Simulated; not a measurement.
System: ScF₃, space group Pm-3m (No. 221), 4 atoms in the cell.

```xyz
4
Lattice="4.0298 0.0000 0.0000 0.0000 4.0298 0.0000 0.0000 0.0000 4.0298" Properties=species:S:1:pos:R:3 pbc="T T T"
Sc    0.0000    0.0000    0.0000
F     2.0149    0.0000    0.0000
F     0.0000    2.0149    0.0000
F     0.0000    0.0000    2.0149
```

Computed with an electronic-structure code: DFT, r2SCAN, plane waves, PAW, no spin polarisation, 6×6×6 k mesh, 500 eV cutoff.

Predict the main features of the density of states.

There is a gap; over the k points computed it is 6.98 eV (indirect; the smallest direct gap is 7.50 eV). The upper group of valence states starts about 3.0 eV under the valence-band top, with a gap beneath it; it holds about 18 electrons a cell.

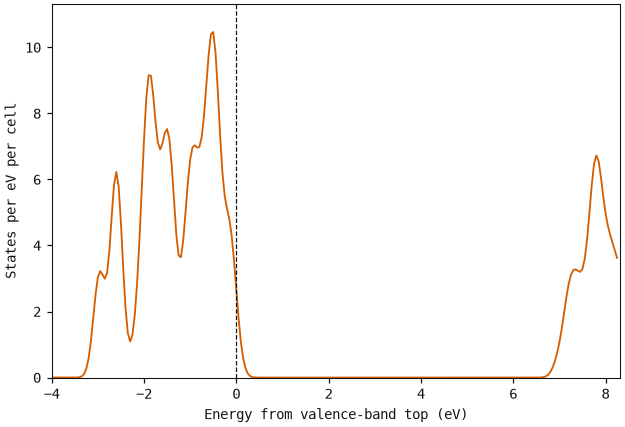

Density of states. Energies are counted from the top of the valence band. The curve is built from the levels of the k mesh with Gaussians 0.3 eV wide, which also blur the band edges.

Run time: the r2SCAN single point behind this (4 atoms in its input) took 2.1 s of wall time on 4 threads of Intel Xeon Platinum 8259CL (Skylake/Cascade Lake), with a peak memory of 0.52 GiB. The host was shared, so the time is rough. The program was a development build.
